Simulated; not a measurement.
# V_Cl in CdCl₂: formation energy and charge states

A Cl vacancy (V_Cl) in CdCl₂ (R3̄m), in a supercell of 72 atoms. The total energies were computed with HSE06, at geometries from PBEsol. Formation energies are given with chemical potentials of the pure elements. For Cl this is the Cl-rich limit, where the defect costs the most; other conditions shift all charge states alike. The solid line is the lowest formation energy, dotted lines continue each charge state, and the slope is the charge.

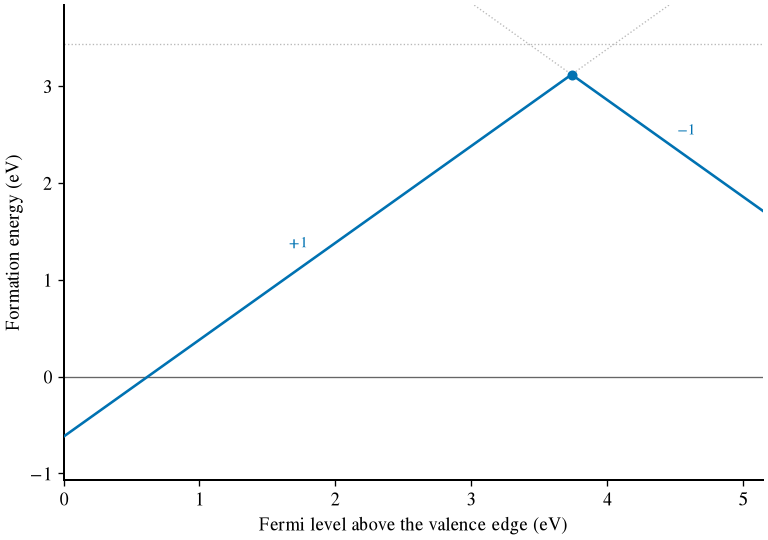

From the valence edge to the conduction edge the lowest charge state goes +1 → −1. The transition level is ε(+1/−1) = 3.74 eV, counted from the valence edge. 0 is never the lowest state: the defect goes from +1 straight to −1, which is called negative-U behaviour. The formation energy is negative below about 0.6 eV; the crystal would take up the defect until the Fermi level leaves that range.

```
charge state  formation energy at the valence edge (eV)  at the conduction edge (eV)
          +1                                      −0.62                         4.53
           0                                       3.43                         3.43
          −1                                       6.86                         1.71
```

Charge states from +1 to −1 were run. The corrections for finite cell size reach 0.35 eV. The gap is 5.15 eV in HSE06.

Measured cost of this study's runs, whether or not they are used above, on shared hosts:

| run | level | formula | atoms | charge | k-mesh | cutoff | hardware | wall time |
| --- | --- | --- | --- | --- | --- | --- | --- | --- |
| SCF, from a saved state | HSE06 | Cd24Cl47 | 71 | -1 | 1×1×1 | 420 eV | 1 × NVIDIA GB200 with 32 threads of Arm Neoverse V2 | 10 s |
| SCF and fields at the nuclei, from a saved state | HSE06, spin-polarised | Cd24Cl47 | 71 | 0 | 1×1×1 | 420 eV | 1 × NVIDIA GB200 with 32 threads of Arm Neoverse V2 | 22 s |
| SCF, from a saved state | HSE06 | Cd24Cl47 | 71 | +1 | 1×1×1 | 420 eV | 1 × NVIDIA GB200 with 32 threads of Arm Neoverse V2 | 8.4 s |
| SCF and bands | HSE06 | CdCl2 | 9 | 0 | 1×4×2 | 420 eV | 1 × NVIDIA GB200 with 32 threads of Arm Neoverse V2 | 3.9 min |
| place-levels (post-processing) | HSE06 | Cd24Cl47 | 71 | 0 | – | – | 32 threads of Arm Neoverse V2 | 0.18 s |

Each time is that of one step. Some steps read the files of earlier runs, which need not all be listed here.
